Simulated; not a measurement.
# Single-point calculation, with input and output: ScAl

The run: single-point calculation of ScAl (12 atoms in the cell). Method and program: DFT PBE, scalar-relativistic, plane waves, PAW, no spin polarisation.

The structure derives from a Materials Project entry. It belongs to a series of runs on one base structure; here: the reference on a denser mesh. Figures and captions count atoms from 1; the log counts them from 0 in places.

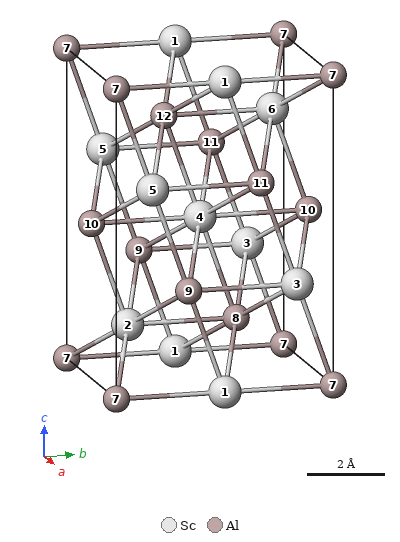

**Figure 1.** The structure (ball-and-stick view of the cell of the calculation, seen slightly off an axis; atoms are numbered from 1 in the order of the input). An atom can appear more than once, as a periodic image.

The input:
```yaml
crystal:
  lattice:
    - [4.7787682203, 0.0, 0.0]
    - [0.0, 5.8527718694, 0.0]
    - [0.0, 0.0, 8.2770693552]
  atoms:
    - { symbol: Sc, position: [1.0, 0.5, 0.0] }
    - { symbol: Sc, position: [0.5, 0.1666666667, 0.1666666667] }
    - { symbol: Sc, position: [1.0, 0.8333333333, 0.3333333333] }
    - { symbol: Sc, position: [0.5, 0.5, 0.5] }
    - { symbol: Sc, position: [0.0, 0.1666666667, 0.6666666667] }
    - { symbol: Sc, position: [0.5, 0.8333333333, 0.8333333333] }
    - { symbol: Al, position: [0.0, 0.0, 0.0] }
    - { symbol: Al, position: [0.5, 0.6666666667, 0.1666666667] }
    - { symbol: Al, position: [0.0, 0.3333333333, 0.3333333333] }
    - { symbol: Al, position: [0.5, 1.0, 0.5] }
    - { symbol: Al, position: [0.0, 0.6666666667, 0.6666666667] }
    - { symbol: Al, position: [0.5, 0.3333333333, 0.8333333333] }
basis:
  ecutwfc: 420
kpoints:
  mp_grid: { grid: [12, 9, 8] }
hamiltonian:
  xc: pbe
scf:
  occupations: { method: gaussian, width: 0.1 }
output:
  forces: true
  stress: true
  eigenvalues: true
```

Launched with:
```bash
dft run input.yaml --threads 4 --pin off --max-ram 11264MiB --backend cpu --events-out ev --progress --plain --runs-dir out
```

Log:
```
Engine: dft, aarch64-unknown-linux-gnu
Pseudopotentials: kind: paw
Pseudopotential: Sc, paw, valence charge 11, recommended cutoff 420 eV (normal), Sc.paw
Pseudopotential: Al, paw, valence charge 3, recommended cutoff 420 eV (normal), Al.paw
Functional definition: PBE
  parameter kappa = 0.804
  parameter beta = 0.06672455060314922
  exchange = pbe_x(kappa = kappa, mu = beta*pi^2/3)
  correlation = pbe_c(beta = beta)
Crystal: 12 atoms, lattice volume = 231.502 Å³
Basis set: ecut = 420 eV, 4535 PW (Γ), exchange–correlation on 64×80×120 points (8 copies of the dense FFT grid, shifted against one another)
Bands: 54, of which v1, the nominal top of the filled ones, is band 42 counted from 1 (41 counted from 0)
Symmetry: 24 space group operations
Space group: Pm-3m (ITA 221), of the structure as read, at distance tolerance 6.1e-5 Å
k-points: 259 of 864
Non-local potential: Sc, projectors of the file, l = 0: 3, l = 1: 2, l = 2: 3, l = 3: 1
Non-local potential: Al, projectors of the file, l = 0: 2, l = 1: 2, l = 2: 1
PAW form: soft (Blöchl's): semilocal exchange-correlation on the pseudo side does not see the compensation charge
PAW one-centre angular grid: Sc, 590 points (default); XC on 64 Gauss nodes
PAW one-centre angular grid: Al, 110 points (default); XC on 64 Gauss nodes
Initial density: superposition of atomic densities (neutral atoms: chi_scale 0, normalization atom), corrected by the library's trained network
Initial wavefunctions: pseudopotential atomic-orbital guess
Functional: x = pbe(κ = 0.804, μ = 0.2195149727645171), c = pbe(β = 0.06672455060314922)
SCF iter   1: F=—  HF=-16045.278781 eV  |F-HF|=—  |Δ(HF+E_count)|=         —  Δρ=1.94e-3  dr2=1.76e-2  ethr=1.77e-3  ⟨swp⟩=5.8  Hψ=57023  notcnv=0
preconditioner: auto → Kerker (q_TF=auto, 2.304 Å⁻¹)  [metal: Δε(μ)=0.007 eV  Ē_g=4.015 eV  σ=0.100 eV  W_gap=0.04  n_scr=52 (ndim 8)  ℏωp=14.6 eV  f_vac=0.000  D(μ)=4.74/eV (n_scr^D=32)]
SCF iter   2: F=—  HF=-16045.274537 eV  |F-HF|=—  |Δ(HF+E_count)|=   4.24e-3  Δρ=9.12e-4  dr2=3.97e-3  ethr=2.09e-5  ⟨swp⟩=2.0  Hψ=19216  notcnv=0  defer=2
SCF iter   3: F=—  HF=-16045.273431 eV  |F-HF|=—  |Δ(HF+E_count)|=   1.11e-3  Δρ=2.93e-4  dr2=3.76e-4  ethr=4.72e-6  ⟨swp⟩=2.0  Hψ=17262  notcnv=0  defer=2
SCF iter   4: F=—  HF=-16045.273277 eV  |F-HF|=—  |Δ(HF+E_count)|=   1.54e-4  Δρ=5.74e-5  dr2=7.49e-6  ethr=4.48e-7  ⟨swp⟩=2.0  Hψ=17902  notcnv=0  defer=2
SCF iter   5: F=—  HF=-16045.273295 eV  |F-HF|=—  |Δ(HF+E_count)|=   1.88e-5  Δρ=8.08e-6  dr2=9.16e-8  ethr=8.91e-9  ⟨swp⟩=2.0  Hψ=17970  notcnv=0  defer=2
SCF iter   6: F=-16045.273295 eV  HF=-16045.273295 eV  |F-HF|=1.42e-10  |Δ(HF+E_count)|=   3.62e-9  Δρ=1.01e-6  dr2=1.60e-9  ethr=1.09e-10  ⟨swp⟩=7.3  Hψ=49693  notcnv=0
SCF 1 converged in 6 iterations: F = -16045.273295 eV  dr2 = 1.60e-9
  greatest PAW one-centre occupation: 0.998 electrons in one spin orbital (limit 2), on the Sc atom at site 5 (counted from 0), in its partial waves of l = 0
SCF converged after 6 iterations
Free energy (F): -16045.273295 eV
Harris-Foulkes:  -16045.273295 eV  (|F-HF|=1.42e-10)
Internal energy: -16045.249847 eV  (E = F + TS)
E sigma→0 (E₀):  -16045.261571 eV
Entropy (-TS):   -0.023448 eV (-1.954 meV/atom)
Fermi energy:    9.550821 eV
--- Per-component energies (eV) ---
  E_band       = -915.681262
  E_kinetic    = 1707.304686
  E_local      = -5521.033191  (includes V_loc(G=0)·N_el)
  E_nonlocal   = 561.610900
  E_hartree    = 2004.673713
  E_xc         = -866.799196
  E_vxc        = -951.937215  (∫ρ·V_xc dr)
  E_paw        = -8538.950618  (= ΣΔE_a)
  E_vpaw       = -720.972960  (= ΣTr[D̂ρ^β])
  E_aug_tail   = 0.000044  (compensation charges beyond the density's cutoff)
  E_ewald      = -5392.056185
  E_smearing   = -0.023448  (= −TS)
  E_closure    = -0.000000  (closes the sum)
  Σ components = -16045.273295   (vs F -16045.273295, Δ=0.00e0)
--- Forces (eV/Å), atoms counted from 1 ---
  atom   1  Sc    -0.00000000     0.00000000     0.00000000
  atom   2  Sc     0.00000000    -0.00000000     0.00000000
  atom   3  Sc    -0.00000000     0.00000000     0.00000000
  atom   4  Sc     0.00000000     0.00000000     0.00000000
  atom   5  Sc    -0.00000000    -0.00000000    -0.00000000
  atom   6  Sc     0.00000000     0.00000000     0.00000000
  atom   7  Al     0.00000000     0.00000000     0.00000000
  atom   8  Al    -0.00000000     0.00000000    -0.00000000
  atom   9  Al     0.00000000     0.00000000     0.00000000
  atom  10  Al     0.00000000     0.00000000     0.00000000
  atom  11  Al    -0.00000000    -0.00000000    -0.00000000
  atom  12  Al     0.00000000     0.00000000     0.00000000
  max |Σ_I F_I| component: 2.48e-24 eV/Å
--- Stress (GPa, compression-positive) ---
        0.025502      -0.000000       0.000000
        0.000000       0.000672      -0.003571
       -0.000000      -0.003571      -0.015223
  P = ⅓ Tr σ = 0.0037 GPa (0.037 kbar)
--- Band table (eV; the first three rows and the last of 259) ---
  k-point 0: bands = ["-39.9391", "-39.9217", "-39.9217", "-39.9115", "-39.9082", "-39.9082", "-18.6684", "-18.6681", "-18.6395", "-18.6395", "-18.6213", "-18.6213", "-18.6163", "-18.6163", "-18.6161", "-18.6161", "-18.5486", "-18.5486", "-18.5451", "-18.5451", "-18.5211", "-18.5209", "-18.5206", "-18.4899", "1.1072", "3.2244", "3.2244", "4.8122", "4.8122", "4.8405", "7.1633", "7.1633", "7.6719", "7.6720", "7.6729", "7.6729", "7.6732", "7.6732", "8.7201", "8.8870", "8.8873", "8.9340", "8.9340", "9.9603", "9.9603", "10.3327", "10.3327", "10.3936", "10.3936", "11.0563", "11.0563", "11.0566", "11.0566", "11.0653"]
  k-point 1: bands = ["-39.9388", "-39.9249", "-39.9187", "-39.9113", "-39.9084", "-39.9084", "-18.6675", "-18.6671", "-18.6540", "-18.6367", "-18.6298", "-18.6265", "-18.6217", "-18.6096", "-18.6059", "-18.5961", "-18.5555", "-18.5516", "-18.5424", "-18.5393", "-18.5234", "-18.5216", "-18.5212", "-18.4927", "1.1441", "2.7762", "3.6882", "4.8211", "4.8212", "4.8472", "6.8367", "7.4929", "7.5277", "7.6061", "7.6072", "7.6631", "7.6658", "7.7726", "8.8161", "8.8238", "8.8659", "8.8925", "8.9931", "10.0256", "10.0508", "10.3168", "10.3296", "10.4119", "10.5510", "10.9100", "10.9166", "11.0801", "11.0887", "11.1679"]
  k-point 2: bands = ["-39.9377", "-39.9281", "-39.9159", "-39.9110", "-39.9090", "-39.9088", "-18.6648", "-18.6642", "-18.6641", "-18.6521", "-18.6390", "-18.6362", "-18.6019", "-18.5996", "-18.5955", "-18.5739", "-18.5631", "-18.5590", "-18.5370", "-18.5344", "-18.5318", "-18.5230", "-18.5224", "-18.5010", "1.2541", "2.3623", "4.1365", "4.8404", "4.8435", "4.8634", "6.5874", "7.1683", "7.4784", "7.5479", "7.5730", "7.6394", "7.8932", "7.9051", "8.6479", "8.7984", "8.9084", "9.0051", "9.0672", "10.0687", "10.2799", "10.3179", "10.4184", "10.5492", "10.7581", "10.7720", "10.8699", "11.1132", "11.1467", "11.1507"]
  k-point 258: bands = ["-39.9236", "-39.9236", "-39.9193", "-39.9193", "-39.9120", "-39.9120", "-18.6789", "-18.6789", "-18.6696", "-18.6696", "-18.6631", "-18.6631", "-18.5811", "-18.5811", "-18.5765", "-18.5765", "-18.5753", "-18.5753", "-18.5229", "-18.5229", "-18.5152", "-18.5152", "-18.5116", "-18.5116", "3.5272", "3.5272", "3.8592", "3.8592", "4.5901", "4.5901", "5.8161", "5.8161", "6.3258", "6.3258", "6.7502", "6.7502", "8.2552", "8.2552", "8.9062", "8.9062", "9.6273", "9.6273", "10.0938", "10.0938", "10.1169", "10.1169", "10.4552", "10.4552", "10.4928", "10.4928", "10.5347", "10.5347", "10.6470", "10.6470"]
```

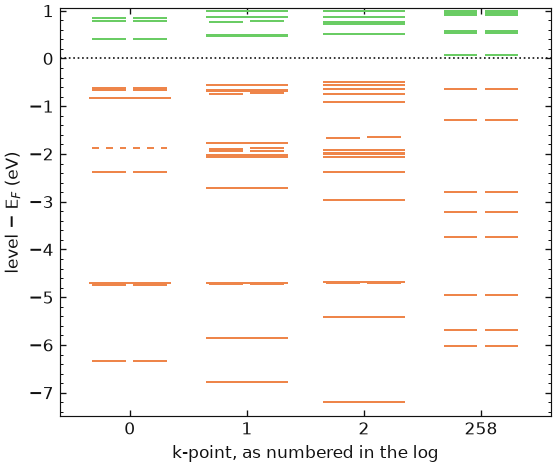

**Figure 2.** Kohn–Sham levels near the Fermi level (dotted) at the few k-points that the log prints; levels within 0.02 eV of each other stand side by side. The system is metallic on the full mesh.

Summary:

```json
{"quantity": "outcome", "value": "converged"}
{"quantity": "space group (tolerance 0.01 Å)", "value": "Pm-3m (221)"}
{"quantity": "electrons treated", "value": "84"}
{"quantity": "free energy", "value": "−16045.2733 eV"}
{"quantity": "Fermi energy", "value": "9.551 eV"}
{"quantity": "gap on the k-point mesh", "value": "none (metallic)"}
{"quantity": "pressure", "value": "0.00 GPa"}
{"quantity": "largest force (length of the vector)", "value": "under 0.001 eV/Å"}
{"quantity": "hardware", "value": "4 threads of Arm Neoverse V2, 24 GiB of memory available, shared host"}
{"quantity": "wall time", "value": "39 s (CPU time 2.6 min)"}
{"quantity": "peak memory", "value": "2.2 GiB"}
```
